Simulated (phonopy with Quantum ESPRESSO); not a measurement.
# PtS₂: zone-centre modes as displacements

PtS₂ in the trigonal space group P3̄m1, a = 3.563 Å and c = 4.532 Å. The arrows show how the atoms move in two of the vibrations at the zone centre; half a period later all arrows turn round. Modes computed with LDA in Quantum ESPRESSO and phonopy from the forces in 1 × 1 × 1 supercells with displaced atoms (9 × 9 × 6 k-points for the unit cell).

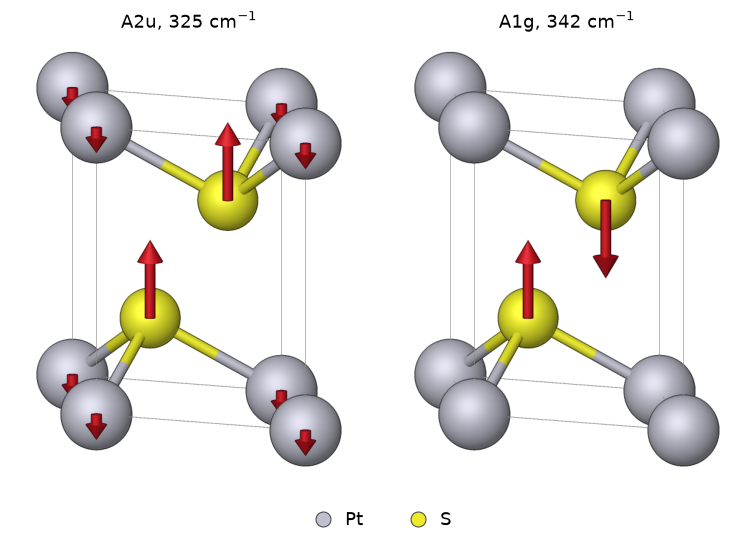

The A2u mode at 325 cm⁻¹: S has 75 % of the kinetic energy. The A1g mode at 342 cm⁻¹: only S atoms move.

Run time: 81 s on 4 threads of Intel Xeon Platinum 8375C at 2.90GHz (Ice Lake), shared host (Quantum ESPRESSO, forces on displaced supercells, LDA, PtS2, 3 atoms, k-mesh 9×9×6, supercell 1×1×1).

[This study's Quantum ESPRESSO runs used version 7.5.]
